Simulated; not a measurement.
# Moving the knobs of a GW run on Mg2Ge (Fm-3m)

A base run on Mg2Ge (Fm-3m), then changed inputs.

Main program and level: unnamed code; G0W0 on PBE, plane waves, PAW; PAW set soft_1.

The database entry behind the starting cell differs from later determinations by our own check (0.1 to 0.3 % short, probably kX units), so it need not match the best structure at ambient conditions.

## (1) The starting structure

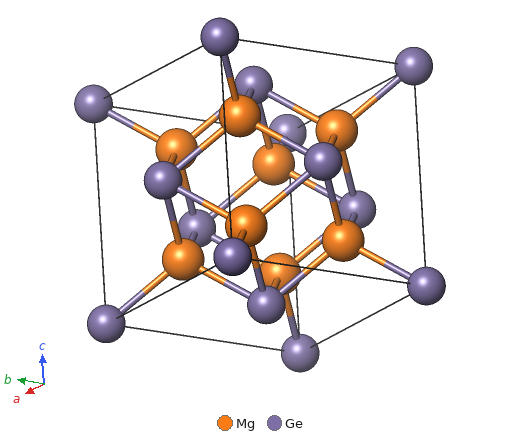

The cell as given, from a free direction (magnesium orange, germanium purple). This picture shows the conventional cell, with its axes. Some periodic images of atoms are drawn too.

The cell and positions come from the Crystallography Open Database and are kept as given unless a step says otherwise.

## (2) The base run: 4×4×4 mesh, 193 empty bands, screening to 120 eV, PAW set soft_1 files

G0W0 replaces the xc potential by the self-energy, built once from these orbitals. Only a window of levels is corrected, while the sums run over the empty bands that the input names. This step takes PAW set soft_1 files.

input.yaml reads:

```yaml
crystal:
  lattice:
    - [0.0, 3.189, 3.189]
    - [3.189, 0.0, 3.189]
    - [3.189, 3.189, 0.0]
  atoms:
    - { symbol: Mg, position: [0.25, 0.25, 0.25] }
    - { symbol: Mg, position: [0.75, 0.75, 0.75] }
    - { symbol: Ge, position: [0.0, 0.0, 0.0] }
kpoints:
  mp_grid: { grid: [4, 4, 4] }
hamiltonian:
  xc: pbe
  pseudopotentials: { kind: paw, paw: { folder: soft_1 } }
scf:
  occupations: { method: fixed }
gw:
  n_empty_bands: 193
  ecut_chi: 120
  qp_bands: [v2, c2]
  qp_kpoints: band_edges
  screening: { model: contour_deformation }
```

Launch:

```
$ dft run input.yaml --threads 24 --pin off --max-ram 82944MiB --backend cuda --events-out ev --progress --plain --runs-dir out --devices 1 --max-vram 78GiB
```

Numbers of over 12 decimals in the logs are rounded to 6 here.

The program printed:

```text
GPUs: using 1 of 1 available (devices: 1).
Engine: dft, aarch64-unknown-linux-gnu
Pseudopotentials: kind: paw
Pseudopotential: Mg, paw, valence charge 10, recommended cutoff 420 eV (normal), soft_1/Mg.paw
Pseudopotential: Ge, paw, valence charge 14, recommended cutoff 420 eV (normal), soft_1/Ge.paw
Functional definition: PBE
  parameter kappa = 0.804
  parameter beta = 0.066725
  exchange = pbe_x(kappa = kappa, mu = beta*pi^2/3)
  correlation = pbe_c(beta = beta)
device memory: the entry about to start is reckoned to put 2.5 GiB on a device that reports 172.1 GiB free (of which the cap on the GPU budget leaves the run 78.0 GiB)
GPU FFT provider: cuFFT
GPU libraries: cuBLAS 13.8.1, cuFFT 12.4.0, cuSOLVER 12.3.2
GPU matrix products: emulated (plane waves: as basis.precision tells), large ones in fixed point in workspaces of 1.00 GiB
Crystal: 3 atoms, lattice volume = 64.862 Å³
Basis set: ecut = 420 eV, 1243 PW (Γ)
Bands: 21, of which v1, the nominal top of the filled ones, is band 17 counted from 1 (16 counted from 0)
Symmetry: 48 space group operations
Space group: Fm-3m (ITA 225), of the structure as read, at distance tolerance 4.0e-5 Å
k-points: 8 of 64
Non-local potential: Mg, projectors of the file, l = 0: 3, l = 1: 2, l = 2: 1
Non-local potential: Ge, projectors of the file, l = 0: 2, l = 1: 2, l = 2: 3, l = 3: 1
PAW form: soft (Blöchl's): semilocal exchange-correlation on the pseudo side does not see the compensation charge
PAW one-centre angular grid: Mg, 110 points (default); XC on 64 Gauss nodes
PAW one-centre angular grid: Ge, 590 points (default); XC on 64 Gauss nodes
Initial density: superposition of atomic densities (chi_scale 0.1, normalization cell, long waves kept (reshape's long-wave potential 0.00 eV rms))
Initial wavefunctions: pseudopotential atomic-orbital guess
GPU buffer pool allocated for 32768 grid points (all kernels)
GPU transforms: local potential and band sums: pruned to the plane-wave sphere, on 30×32×32
Functional: x = pbe(κ = 0.804, μ = 0.219515), c = pbe(β = 0.066725)
SCF iter   1: F=—  HF=-8143.286061 eV  |F-HF|=—  |Δ(HF+E_count)|=         —  Δρ=3.38e-2  dr2=6.19e-1  ethr=3.10e-3  ⟨swp⟩=4.9  Hψ=666  notcnv=0  defer=9
preconditioner: auto → none  [insulator: Δε(μ)=0.250 eV  Ē_g=7.455 eV  n_scr=14 (ndim 8)  ℏωp=13.0 eV  f_vac=0.000  ε∞_Penn≈4.1]
SCF iter   2: F=—  HF=-8143.214597 eV  |F-HF|=—  |Δ(HF+E_count)|=   7.15e-2  Δρ=1.43e-2  dr2=1.01e-1  ethr=1.82e-3  ⟨swp⟩=2.0  Hψ=319  notcnv=0  defer=10
SCF iter   3: F=—  HF=-8143.237818 eV  |F-HF|=—  |Δ(HF+E_count)|=   2.32e-2  Δρ=2.99e-3  dr2=4.39e-3  ethr=2.96e-4  ⟨swp⟩=2.0  Hψ=259  notcnv=0  defer=12
SCF iter   4: F=—  HF=-8143.237716 eV  |F-HF|=—  |Δ(HF+E_count)|=   1.02e-4  Δρ=1.36e-3  dr2=5.97e-4  ethr=1.29e-5  ⟨swp⟩=2.0  Hψ=268  notcnv=0  defer=12
[...]
E_nonlocal   = 607.978826
  E_hartree    = 2262.127389
  E_xc         = -124.924769
  E_vxc        = -133.946377  (∫ρ·V_xc dr)
  E_paw        = -2616.239241  (= ΣΔE_a)
  E_vpaw       = -380.361207  (= ΣTr[D̂ρ^β])
  E_aug_tail   = -0.000322  (compensation charges beyond the density's cutoff)
  E_ewald      = -2802.530551
  E_smearing   = -0.000000  (= −TS)
  E_closure    = -0.000000  (closes the sum)
  Σ components = -8143.237907   (vs F -8143.237907, Δ=0.00e0)
--- Band table (eV; the first three rows and the last of 8) ---
  k-point 0: bands = [... 13 lower, -2.8211, 6.9369, 6.9369, 6.9369, 7.9880, 9.7247, 9.7247, 9.7247]
  k-point 1: bands = [... 13 lower, -2.3224, 3.9199, 6.4874, 6.4874, 8.3264, 10.1600, 10.1600, 11.7162]
  k-point 2: bands = [... 13 lower, -1.5664, 2.0547, 6.1964, 6.1964, 7.9291, 9.6580, 9.6580, 11.7378]
  k-point 7: bands = [... 13 lower, -1.0658, 3.2339, 3.2339, 4.2080, 9.6950, 10.6409, 10.6935, 10.6935]
--- G₀W₀: contour deformation, 9 samples at zero and on the imaginary axis and 2 off it, 64 q-points, 193 empty bands' worth ---
  eigenvalues of the whole cell's RPA ε∞ on this k-mesh (on a slab, of 1 + 4πα/V) = 37.8001, 37.8001, 37.8001; static W/v taken at q = 0 is 0.026455
  bands read: the sum over 210 bands ends inside a degenerate multiplet in 1 slot, whose members it reads at an even weight; the widest, k=0: bands 209 to 211 (counted from 1) at 2/3 each
  gw.qp_kpoints: band_edges: 6 of 8 stored k-points solved, in 1 pass; an edge of the gap read off the rows below is read off those points alone
    valence top: of the k-points left out ik 5 came nearest to being solved in a further pass, in band 17 (counted from 1, as in the quasiparticle table): it holds the edge there only if its correction is more favourable than any solved in that band by at least 0.840 eV; those differ by 0.045 eV
    conduction bottom: of the k-points left out ik 5 came nearest to being solved in a further pass, in band 18 (counted from 1, as in the quasiparticle table): it holds the edge there only if its correction is more favourable than any solved in that band by at least 1.669 eV; those differ by 0.263 eV
    ik  band        ε_KS         Σx   Σc(E_QP)       V_xc       Z   E_QP_lin       E_QP  E_QP is
     0    16      6.9369   -13.1164     0.8116   -11.8031  0.7537     6.4319     6.4351  root
     0    17      6.9369   -13.1164     0.8116   -11.8031  0.7537     6.4319     6.4351  root
     0    18      7.9880    -7.9977    -3.9606   -12.0701  0.7630     8.1000     8.0998  root
     0    19      9.7247    -6.2251    -4.0397   -10.2189  0.7452     9.6788     9.6787  root
     1    16      6.4874   -13.0656     0.9381   -11.6214  0.7506     5.9770     5.9813  root
     1    17      6.4874   -13.0656     0.9381   -11.6214  0.7506     5.9770     5.9813  root
     1    18      8.3264    -7.2842    -3.9082   -11.2381  0.7584     8.3721     8.3720  root
     1    19     10.1600    -5.7729    -4.2111    -9.9193  0.7468    10.0955    10.0954  root
[...]
6    16      4.9103   -13.1297     1.6522   -10.9302  0.7303     4.3559     4.3631  root
     6    17      4.9103   -13.1297     1.6522   -10.9302  0.7303     4.3559     4.3631  root
     6    18      7.0431    -5.0799    -3.4487    -8.3769  0.7673     6.8913     6.8915  root
     6    19      7.4510    -6.6920    -3.5612   -10.2158  0.7623     7.4136     7.4136  root
[key lines of the parts left out:]
SCF converged after 7 iterations
Free energy (F): -8143.237907 eV
Fermi energy:    6.936928 eV
```

It took 2.6 s on 1 × NVIDIA GB200 (shared by 2 runs) with 24 threads of Arm Neoverse V2, shared host; peak memory 1.2 GiB.

This step gave:

```
bands summed                                 : 210
RPA ε∞ on this mesh (eigenvalues)            : 37.80, 37.80, 37.80
plane waves in the screening matrix          : 181
q-points in the mesh                         : 64
G0W0 gap on the mesh                         : 0.4563 eV
k of the valence top                         : 0, 0, 0
k of the conduction bottom                   : 0, -0.5, -0.5
starting gap on the mesh                     : 0.1062 eV
Z at the valence top                         : 0.7537
Z at the conduction bottom                   : 0.7673
least direct G0W0 gap on the computed points : 1.665 eV
```

The gap on the mesh goes from 0.11 eV to 0.46 eV, a correction of +0.35 eV. Between the two edge states, bare exchange in place of the xc potential would open the gap by 4.61 eV, and correlation takes back 4.26 eV.

## (3) Variant: all filled levels at the zone centre

Changes to input.yaml since step 2:

```diff
@@ -17,6 +17,6 @@
 gw:
-  n_empty_bands: 193
-  ecut_chi: 120
-  qp_bands: [v2, c2]
-  qp_kpoints: band_edges
+  n_empty_bands: 147
+  ecut_chi: 100
+  qp_bands: [lowest, c2]
+  qp_kpoints: [[0, 0, 0]]
   screening: { model: contour_deformation }
```

The program printed:

```text
GPUs: using 1 of 1 available (devices: 1).
[...]
GPU FFT provider: cuFFT
GPU libraries: cuBLAS 13.8.1, cuFFT 12.4.0, cuSOLVER 12.3.2
[...]
Crystal: 3 atoms, lattice volume = 64.862 Å³
Basis set: ecut = 420 eV, 1243 PW (Γ)
Bands: 21, of which v1, the nominal top of the filled ones, is band 17 counted from 1 (16 counted from 0)
[... 1 set-up line as in the run before ...]
[...]
k-points: 8 of 64
[...]
GPU buffer pool allocated for 32768 grid points (all kernels)
[...]
SCF iter   1: F=—  HF=-8143.286061 eV  |F-HF|=—  |Δ(HF+E_count)|=         —  Δρ=3.38e-2  dr2=6.19e-1  ethr=3.10e-3  ⟨swp⟩=4.9  Hψ=666  notcnv=0  defer=9
[...]
SCF iter   7: F=-8143.237907 eV  HF=-8143.237907 eV  |F-HF|=4.92e-9  |Δ(HF+E_count)|=   2.33e-7  Δρ=4.21e-6  dr2=5.36e-9  ethr=2.94e-10  ⟨swp⟩=5.9  Hψ=652  notcnv=0
SCF 1 converged in 7 iterations: F = -8143.237907 eV  dr2 = 5.36e-9
[...]
NSCF: frozen V_eff on 8 k-points
[...]
G₀W₀ screening: q 1/8
[... further progress lines ...]
[...]
SCF converged after 7 iterations
Free energy (F): -8143.237907 eV
[...]
Internal energy: -8143.237907 eV  (E = F + TS)
E sigma→0 (E₀):  -8143.237907 eV
Fermi energy:    6.936928 eV
[...]
--- Band table (eV; the first three rows and the last of 8) ---
  k-point 0: bands = [... 13 lower, -2.8211, 6.9369, 6.9369, 6.9369, 7.9880, 9.7247, 9.7247, 9.7247]
  k-point 1: bands = [... 13 lower, -2.3224, 3.9199, 6.4874, 6.4874, 8.3264, 10.1600, 10.1600, 11.7162]
  k-point 2: bands = [... 13 lower, -1.5664, 2.0547, 6.1964, 6.1964, 7.9291, 9.6580, 9.6580, 11.7378]
  k-point 7: bands = [... 13 lower, -1.0658, 3.2339, 3.2339, 4.2080, 9.6950, 10.6409, 10.6935, 10.6935]
[...]
`?` marks the rows in doubt; gw_qp.tsv's column doubts and the gw_qp event give each row's grounds
[...]
0     1    -69.2373   -61.1726    14.2994   -38.4138  0.6863   -79.3948   -77.6967  root ?
     0     2    -69.2344   -61.1779    14.2977   -38.4201  0.6810   -79.3136   -77.6945  root ?
     0     3    -35.9967   -52.7117    10.4820   -37.2148  0.6886   -41.5774   -41.0115  root ?
     0     4    -35.9967   -52.7117    10.4820   -37.2148  0.6886   -41.5774   -41.0115  root ?
     0     5    -35.9967   -52.7117    10.4820   -37.2148  0.6886   -41.5774   -41.0115  root ?
     0     6    -35.9828   -52.7530    10.4828   -37.2534  0.6971   -41.6359   -40.9996  root ?
     0     7    -35.9828   -52.7530    10.4828   -37.2534  0.6971   -41.6359   -40.9996  root ?
     0     8    -35.9828   -52.7530    10.4828   -37.2534  0.6971   -41.6359   -40.9996  root ?
     0     9    -16.6709   -62.3518    11.8272   -47.3796  0.6777   -20.3147   -19.8159  root ?
     0    10    -16.6709   -62.3518    11.8272   -47.3796  0.6777   -20.3147   -19.8159  root ?
     0    11    -16.6709   -62.3518    11.8272   -47.3796  0.6777   -20.3147   -19.8159  root ?
     0    12    -16.6537   -62.4072    11.8418   -47.4172  0.6753   -20.2841   -19.8018  root ?
     0    13    -16.6537   -62.4072    11.8418   -47.4172  0.6753   -20.2841   -19.8018  root ?
     0    14     -2.8211   -17.9716     5.6186   -11.9618  0.6431    -3.2208    -3.2124  root
     0    15      6.9369   -13.1164     0.8630   -11.8031  0.7537     6.4842     6.4866  root
     0    16      6.9369   -13.1164     0.8630   -11.8031  0.7537     6.4842     6.4866  root
     0    17      6.9369   -13.1164     0.8630   -11.8031  0.7537     6.4842     6.4866  root
     0    18      7.9880    -7.9977    -3.9020   -12.0701  0.7630     8.1589     8.1584  root
     0    19      9.7247    -6.2251    -4.0239   -10.2189  0.7450     9.6946     9.6946  root
```

Wall time 2.2 s (1 × NVIDIA GB200 (shared by 2 runs) with 24 threads); peak memory 1.2 GiB; 5 s of CPU time.

Absolute levels on the run's own zero. QP, by row:

| k index | band | KS (eV) | Sigma_x (eV) | Sigma_c (eV) | Vxc (eV) | Z | QP linearised (eV) | QP (eV) | source | doubts |
| --- | --- | --- | --- | --- | --- | --- | --- | --- | --- | --- |
| 0 | 1 | -69.24 | -61.17 | 14.3 | -38.41 | 0.6863 | -79.39 | -77.7 | root | energies_apart |
| 0 | 2 | -69.23 | -61.18 | 14.3 | -38.42 | 0.681 | -79.31 | -77.69 | root | energies_apart |
| 0 | 3 | -36 | -52.71 | 10.48 | -37.21 | 0.6886 | -41.58 | -41.01 | root | energies_apart |
| 0 | 4 | -36 | -52.71 | 10.48 | -37.21 | 0.6886 | -41.58 | -41.01 | root | energies_apart |
| 0 | 5 | -36 | -52.71 | 10.48 | -37.21 | 0.6886 | -41.58 | -41.01 | root | energies_apart |
| 0 | 6 | -35.98 | -52.75 | 10.48 | -37.25 | 0.6971 | -41.64 | -41 | root | energies_apart |
| 0 | 7 | -35.98 | -52.75 | 10.48 | -37.25 | 0.6971 | -41.64 | -41 | root | energies_apart |
| 0 | 8 | -35.98 | -52.75 | 10.48 | -37.25 | 0.6971 | -41.64 | -41 | root | energies_apart |
| 0 | 9 | -16.67 | -62.35 | 11.83 | -47.38 | 0.6777 | -20.31 | -19.82 | root | energies_apart |
| 0 | 10 | -16.67 | -62.35 | 11.83 | -47.38 | 0.6777 | -20.31 | -19.82 | root | energies_apart |
| 0 | 11 | -16.67 | -62.35 | 11.83 | -47.38 | 0.6777 | -20.31 | -19.82 | root | energies_apart |
| 0 | 12 | -16.65 | -62.41 | 11.84 | -47.42 | 0.6753 | -20.28 | -19.8 | root | energies_apart |
| 0 | 13 | -16.65 | -62.41 | 11.84 | -47.42 | 0.6753 | -20.28 | -19.8 | root | energies_apart |
| 0 | 14 | -2.821 | -17.97 | 5.619 | -11.96 | 0.6431 | -3.221 | -3.212 | root |  |
| 0 | 15 | 6.937 | -13.12 | 0.863 | -11.8 | 0.7537 | 6.484 | 6.487 | root |  |
| 0 | 16 | 6.937 | -13.12 | 0.863 | -11.8 | 0.7537 | 6.484 | 6.487 | root |  |
| 0 | 17 | 6.937 | -13.12 | 0.863 | -11.8 | 0.7537 | 6.484 | 6.487 | root |  |
| 0 | 18 | 7.988 | -7.998 | -3.902 | -12.07 | 0.763 | 8.159 | 8.158 | root |  |
| 0 | 19 | 9.725 | -6.225 | -4.024 | -10.22 | 0.745 | 9.695 | 9.695 | root |  |

Against the base:

| setting | base | variant |
| --- | --- | --- |
| empty bands | 193 | 147 |
| screening cutoff (eV) | 120 | 100 |
| levels asked | v2 to c2 | lowest to c2 |
| points asked | band edges | [[0, 0, 0]] |

## (4) What came out

```
base                                 : 0.46 eV, 2.6 s
all filled levels at the zone centre : direct gap at the listed points 1.67 eV, 2.2 s
```

What this shows: All filled levels at the zone centre: only the listed points were computed; the least direct gap there is 1.67 eV, with empty bands, screening cutoff, levels asked and points asked changed against the base. All runs here use a coarse mesh and modest cutoffs; they test settings and are not final values. The 4×4×4 mesh is coarse for this cell (its supercell is 18 Å along the shortest edge). The RPA ε∞ on it, from the PBE start, is 37.80; such meshes misread the long-range screening, most where the gap is narrow. The RPA ε∞ on this mesh reaches over 25; with a narrow direct gap a coarse mesh can overstate it, and the correction is then too small. The many-body steps are scalar-relativistic: spin-orbit coupling is not in them.

[Paths, hosts, dates, memory and timing lines, banners, echoed tables and standing remarks are left out of the program output.]

[Logs are printed without paths, hosts, clocks, repeated set-up lines and the standing remarks that a program may print on its own settings, such as how far it seeks lower states.]

[Runs of the session that timed out or met a known fault of the program may be left out.]

[Cells called generated may have been cut or substituted from an entry of the Crystallography Open Database or the Materials Project.]

[Hosts, paths, dates, database ids (printed as entryN), source tags and the programs' standing remarks are cut or masked in the printed files.]
